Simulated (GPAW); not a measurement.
# MgSe (F-43m): the Se K absorption edge, part 3 of 3

Aim: the near-edge shape at the Se K edge of MgSe (F-43m), and what the core hole does to it.

GPAW 26.7.0; X-ray absorption from dipole matrix elements to empty bands, plane-wave PAW LDA.

So far. Step 3 (Spectrum without a core hole, Se atom 1): Main maxima below 30 eV (height): 5.8 eV (1.57), 14.2 eV (1.21), 18.4 eV (1.19) and 23.6 eV (1.17). A K edge sees empty p states on the absorber. Step 5 (Spectrum with FCH, Se atom 1): Main maxima below 30 eV (height): 5.6 eV (1.65), 14.0 eV (1.16), 17.8 eV (1.15) and 22.6 eV (1.09). 

## 8. Spectrum with FCH, Se atom 1

A smaller cell brings the holes closer; here they are 4.2 Å apart.

Changed against the first core-hole run: supercell atoms from 8 to 2; the field's mesh follows (3×3×3 to 5×5×5).

xas.py

```python
import numpy as np
from ase import Atoms
from ase.parallel import parprint, paropen
from gpaw import GPAW, PW, FermiDirac, Mixer, MixerDif, setup_paths
from gpaw.test import gen
setup_paths.insert(0, '.')
gen('Se', name='fch1s', xcname='LDA', corehole=(1, 0, 1), write_xml=True)
from gpaw.mpi import world
world.barrier()

atoms = Atoms('SeMg',
    cell=[[0, 2.96892769, 2.96892769],
     [2.96892769, 0, 2.96892769],
     [2.96892769, 2.96892769, 0]],
    scaled_positions=[[0.75, 0.75, 0.75],
     [0, 0, 0]],
    pbc=True)
atoms.calc = calc = GPAW(legacy_gpaw=True, mode=PW(430, force_complex_dtype=True), xc='LDA', setups={0: 'fch1s'},
    kpts={'size': (5, 5, 5), 'gamma': True}, occupations=FermiDirac(0.02),
    charge=0, mixer=Mixer(0.1, 5, 50), maxiter=150,
    convergence={'density': 0.0001, 'eigenstates': 1e-6}, txt='scf.txt')
energy = atoms.get_potential_energy() + calc.get_reference_energy()
ef = calc.get_fermi_level()
out = dict(energy=energy, fermi=ef, forces=atoms.get_forces().tolist())
parprint(f'all-electron energy {energy:.4f} eV, Fermi level {ef:.4f} eV')
ev = np.array([[calc.get_eigenvalues(k, s) for k in range(len(calc.get_ibz_k_points()))] for s in range(calc.get_number_of_spins())])
out['homo'], out['lumo'], out['counts'] = ev[ev < ef].max(), ev[ev > ef].min(), sorted(set((ev < ef).sum((0, 2)).tolist()))
out['filled'] = (ev[:, 0] < ef).sum(1).tolist()

from ase.units import Ha
from gpaw.xas import dipole_matrix_elements
nb = int(calc.get_number_of_electrons() / 2) + 34
top = nb
nscf = calc.fixed_density(kpts={'size': (6, 6, 6), 'gamma': True},
    convergence={'eigenstates': 1.0}, txt='nscf.txt')
nscf.diagonalize_full_hamiltonian(nbands=nb)
cell = atoms.cell.array
ops = [cell.T @ U.T @ np.linalg.inv(cell.T) for U in nscf.wfs.kd.symmetry.op_scc]
filled = [8]  # bands filled in the ground state, by spin
E = np.arange(-6, 34, 0.1)
fwhm = np.interp(E, [4, 25], [2.33, 3.5])
Y, X, zero, highest = 0, 0, 1e9, 1e9
for spin in range(nscf.get_number_of_spins()):
    wfs = nscf.wfs
    mine = wfs.bd.get_slice()  # this rank's bands
    A = dipole_matrix_elements(wfs.setups[0])
    eps = np.zeros((wfs.kd.nibzkpts, nb))
    d = np.zeros((3, A.shape[1], wfs.kd.nibzkpts, nb), complex)
    for kpt in wfs.kpt_u:
        if kpt.s == spin and 0 in kpt.P_ani:
            eps[kpt.k, mine] = kpt.eps_n * Ha
            d[:, :, kpt.k, mine] = (kpt.weight * wfs.nspins / 2) ** 0.5 * np.inner(A, kpt.P_ani[0])
    world.sum(eps)
    world.sum(d)
    T = np.einsum('amkn,bmkn->abkn', d, d.conj()).real
    T = sum(np.einsum('ai,ijkn,bj->abkn', R, T, R) for R in ops) / len(ops)
    empty = np.ones_like(eps, bool) & (np.arange(nb) >= filled[spin])
    zero, highest = min(zero, eps[empty].min()), min(highest, eps[:, top - 1].min())
    lines = [(eps, T, empty)] if spin == 0 else lines + [(eps, T, empty)]
for eps, T, empty in lines:
    f = np.einsum('aakn->akn', T).reshape(3, -1)
    x = eps.ravel() - zero
    w = np.interp(x, E, fwhm) / 2.35482
    g = np.exp(-0.5 * ((E[:, None] - x) / w) ** 2) / (w * (2 * np.pi) ** 0.5)
    Y = Y + (f * empty.ravel()) @ g.T
    X = X + (f * ~empty.ravel()) @ g.T
out.update(E=E.round(2).tolist(), xas=Y.tolist(), xes=X.tolist(), zero=zero, valid=highest - zero, nk=len(eps), nb=nb)
for i in range(0, len(E), 10):
    parprint(f'{E[i]:7.2f}', *(f'{v:10.3e}' for v in Y[:, i]))
import json
with paropen('out.json', 'w') as f:
    json.dump(out, f)
```

On the command line:

```console
$ OMP_NUM_THREADS=1 mpirun -n 4 gpaw python xas.py
```

Numbers of over 12 decimals in the logs are rounded to 6 here.

The log of the run:

```text
Input parameters:
  convergence: {density: 0.0001,
                eigenstates: 1e-06}
  kpts: {gamma: True,
         size: (5, 5, 5)}
  maxiter: 150
  mixer: {backend: pulay,
          beta: 0.1,
          method: separate,
          nmaxold: 5,
          weight: 50}
  mode: {ecut: 430.0,
         force_complex_dtype: True,
         name: pw}
  occupations: {fixmagmom: False,
                name: fermi-dirac,
[...]
*p    :     0.350513
*d    :     0.000000
--------------------------------

Diagonalizing with gridspacing h=0.050

state   all-electron     PAW
-------------------------------
4s:      -1.105925    -1.106630
4p:      -0.649487    -0.650084
*d:                   -0.134651
*f:                   -0.017877
-------------------------------
all-electron energy -58786.2241 eV, Fermi level 1.6844 eV
[...]
32.00  6.046e-08  6.046e-08  6.046e-08
  33.00  6.242e-08  6.242e-08  6.242e-08
[key lines of the parts left out:]
Converged after 13 iterations.
Dipole moment: (3.386922, 3.386922, 3.386922) |e|*Ang
Free energy:    -23.002978
Fermi level: 1.68441
```

Elapsed: 10 s, on 4 MPI ranks of Intel Xeon 6975P-C (Granite Rapids), shared host; peak memory 0.3 GiB.

These settings depart from the first run's and aren't meant as converged.

The scaled spectrum changes by 6 % r.m.s. The highest intensity below 24 eV goes from 5.6 eV (1.65) to 5.2 eV (1.49).

```tsv
E (eV)	first run	this run
-2.0	0.00	0.00
-0.5	0.02	0.03
1.0	0.27	0.25
2.5	0.88	0.86
4.0	1.39	1.35
5.5	1.65	1.48
7.0	1.18	1.16
8.5	0.77	0.83
10.0	0.73	0.71
11.5	0.85	0.84
13.0	1.09	1.13
14.5	1.13	1.25
16.0	1.00	1.00
17.5	1.13	1.16
19.0	1.03	1.10
20.5	0.88	0.87
22.0	1.05	0.97
23.5	1.02	1.07
25.0	0.78	0.86
26.5	0.65	0.68
28.0	0.64	0.65
29.5	0.67	0.65
31.0	0.68	0.65
```

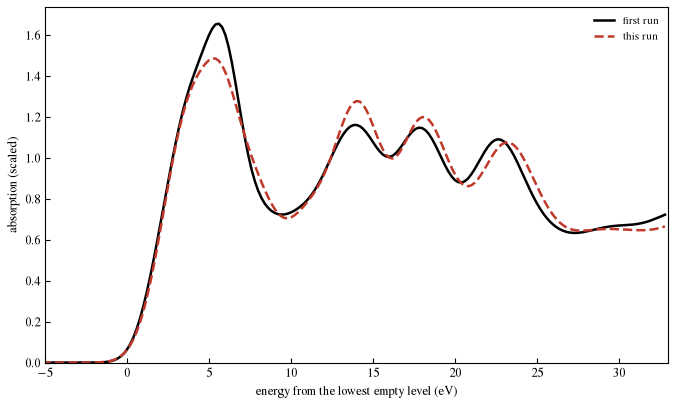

This run beside the first core-hole run.

## 9. Spectrum with FCH, Se atom 1

This attempt departs from the first core-hole run: mixing parameter to 0.9 and limit of SCF steps to 70.

Edit xas.py of step 8 so:

```diff
@@ -10,12 +10,18 @@
 
-atoms = Atoms('SeMg',
-    cell=[[0, 2.96892769, 2.96892769],
-     [2.96892769, 0, 2.96892769],
-     [2.96892769, 2.96892769, 0]],
+atoms = Atoms('Se4Mg4',
+    cell=[[0, 0, 5.93785539],
+     [5.93785539, 0, 0],
+     [0, 5.93785539, 0]],
     scaled_positions=[[0.75, 0.75, 0.75],
-     [0, 0, 0]],
+     [0.75, 0.25, 0.25],
+     [0.25, 0.25, 0.75],
+     [0.25, 0.75, 0.25],
+     [0, 0, 0],
+     [0, 0.5, 0.5],
+     [0.5, 0.5, 0],
+     [0.5, 0, 0.5]],
     pbc=True)
 atoms.calc = calc = GPAW(legacy_gpaw=True, mode=PW(430, force_complex_dtype=True), xc='LDA', setups={0: 'fch1s'},
-    kpts={'size': (5, 5, 5), 'gamma': True}, occupations=FermiDirac(0.02),
-    charge=0, mixer=Mixer(0.1, 5, 50), maxiter=150,
+    kpts={'size': (3, 3, 3), 'gamma': True}, occupations=FermiDirac(0.02),
+    charge=0, mixer=Mixer(0.9, 5, 50), maxiter=70,
     convergence={'density': 0.0001, 'eigenstates': 1e-6}, txt='scf.txt')
@@ -31,10 +37,9 @@
 from gpaw.xas import dipole_matrix_elements
-nb = int(calc.get_number_of_electrons() / 2) + 34
-top = nb
-nscf = calc.fixed_density(kpts={'size': (6, 6, 6), 'gamma': True},
-    convergence={'eigenstates': 1.0}, txt='nscf.txt')
-nscf.diagonalize_full_hamiltonian(nbands=nb)
+nb = int(calc.get_number_of_electrons() / 2) + 127
+top, nb = nb, nb + 8 + nb // 12
+nscf = calc.fixed_density(kpts={'size': (2, 2, 2), 'gamma': True}, nbands=nb,
+    convergence={'bands': top, 'eigenstates': 5e-3}, maxiter=60, txt='nscf.txt')
 cell = atoms.cell.array
 ops = [cell.T @ U.T @ np.linalg.inv(cell.T) for U in nscf.wfs.kd.symmetry.op_scc]
-filled = [8]  # bands filled in the ground state, by spin
+filled = [32]  # bands filled in the ground state, by spin
 E = np.arange(-6, 34, 0.1)
```

The log of the run:

```text
Input parameters:
  convergence: {density: 0.0001,
                eigenstates: 1e-06}
  kpts: {gamma: True,
         size: (3, 3, 3)}
  maxiter: 70
  mixer: {backend: pulay,
          beta: 0.9,
          method: separate,
          nmaxold: 5,
          weight: 50}
  mode: {ecut: 430.0,
         force_complex_dtype: True,
         name: pw}
  occupations: {fixmagmom: False,
                name: fermi-dirac,
[...]
*p    :     0.350513
*d    :     0.000000
--------------------------------

Diagonalizing with gridspacing h=0.050

state   all-electron     PAW
-------------------------------
4s:      -1.105925    -1.106630
4p:      -0.649487    -0.650084
*d:                   -0.134651
*f:                   -0.017877
-------------------------------
all-electron energy -273144.4565 eV, Fermi level 2.6508 eV
[...]
32.00  9.441e-08  9.441e-08  9.441e-08
  33.00  8.458e-08  8.458e-08  8.458e-08
[key lines of the parts left out:]
Converged after 10 iterations.
Dipole moment: (0.515787, 0.515787, 0.515787) |e|*Ang
Free energy:    -48.024452
Fermi level: 2.65079
```

Elapsed: 12 s, on 4 MPI ranks; peak memory 0.28 GiB.

The risk here was that the mixing parameter is far too large, yet the run reaches the same energy as before to within 5 meV: the setting changed the path, not the result.

This run also has another mesh (2×2×2 against 3×3×3), so part of the 28 % r.m.s. difference comes from the mesh. Another feature, at 16.0 eV (1.72), becomes the highest below 24 eV; the one at 5.6 eV (1.65) is now at 4.4 eV (1.72).

## 10. What the core hole does

Both curves are counted from their own zero, so only the shift of weight within the empty states shows.

```tsv
E (eV)	no hole	FCH
-2.0	0.00	0.00
-1.0	0.01	0.01
0.0	0.06	0.06
1.0	0.25	0.27
2.0	0.61	0.66
3.0	0.97	1.08
4.0	1.21	1.39
5.0	1.46	1.60
6.0	1.56	1.60
7.0	1.32	1.18
8.0	1.06	0.84
9.0	0.89	0.73
10.0	0.80	0.73
11.0	0.77	0.79
12.0	0.81	0.92
13.0	1.00	1.09
14.0	1.20	1.16
15.0	1.13	1.08
16.0	0.96	1.00
17.0	1.01	1.09
18.0	1.17	1.15
19.0	1.17	1.03
20.0	0.99	0.89
21.0	0.87	0.92
22.0	0.97	1.05
23.0	1.14	1.08
24.0	1.15	0.94
25.0	0.98	0.78
26.0	0.77	0.67
27.0	0.63	0.63
28.0	0.61	0.64
29.0	0.64	0.66
30.0	0.68	0.67
31.0	0.68	0.68
32.0	0.65	0.70
```

With each curve scaled to its own mean, the area from −2 to 6 eV with the hole is 5.9 against 5.4, and the centre of weight from −1 to 20 eV moves by -0.2 eV (first and strongest maxima below 20 eV: 5.8 eV (1.57), 14.2 eV (1.21) and 18.4 eV (1.19) without the hole, 5.6 eV (1.65), 14.0 eV (1.16) and 17.8 eV (1.15) with it), a small effect on these measures.

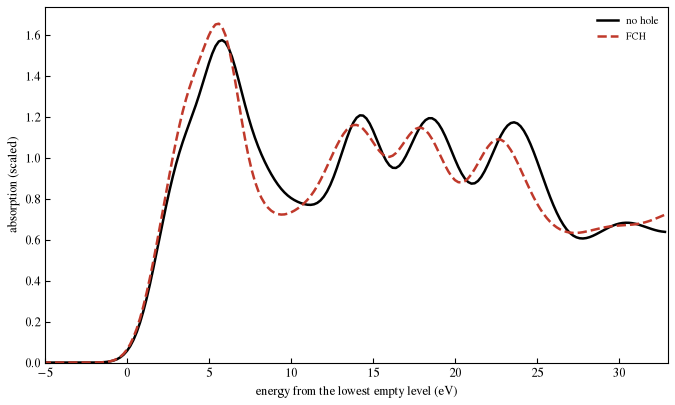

The Se K edge with and without the core hole, each from its own zero; the highest intensity below 24 eV lies at 5.6 eV with the hole.

## 11. Outcome

- absorber and edge: Se K, atom 1 of the ground-state input (counted from 1)
- surroundings: 4 Mg at 2.57 Å (tetrahedral, site symmetry -43m)
- highest intensity below 24 eV: 5.6 eV above the zero, height 1.65

**Reading.** The Se K edge of atom 1, with 4 Mg at 2.57 Å (tetrahedral, site symmetry -43m), has its highest intensity of the first 24 eV at 5.6 eV above the zero, 1.7 times the mean level of the first 20 eV (Gaussian full width 2.33 eV up to 4 eV, rising linearly to 3.5 eV at 25 eV). With each curve scaled to its own mean, the area from −2 to 6 eV with the hole is 5.9 against 5.4, and the centre of weight from −1 to 20 eV moves by -0.2 eV (first and strongest maxima below 20 eV: 5.8 eV (1.57), 14.2 eV (1.21) and 18.4 eV (1.19) without the hole, 5.6 eV (1.65), 14.0 eV (1.16) and 17.8 eV (1.15) with it), a small effect on these measures. A cell with holes 4.2 Å apart changes the curve by 6 % r.m.s. (6 % after the best shift). The script folds with a Gaussian, whereas the core hole's own line is a Lorentzian, so the onset is too steep and the first peak too high. The holes are only 5.9 Å apart, so the shape is probably not converged with cell size; no larger cell was run here. The mesh is coarse (0.35 Å⁻¹ between points), so small maxima may be mesh ripples. The structure is a computed Materials Project entry and may be a hypothetical form.

[Banner, clock and machine lines of the logs are left out without a mark of their own.]

[Logs are printed without paths, hosts, clocks, repeated set-up lines and the standing remarks that a program may print on its own settings, such as how far it seeks lower states.]

[Hosts, paths, dates, database ids (printed as entryN), source tags and the programs' standing remarks are cut or masked in the printed files.]

[Lists of maxima count a maximum above −3 eV only where it reaches 4 % of the highest in the window and stands out from its surroundings by 2 % of it (1.5 % where it reaches 55 %); shoulders and weaker maxima are passed over, and of the rest the first, up to two pre-edge ones and the few strongest are named.]
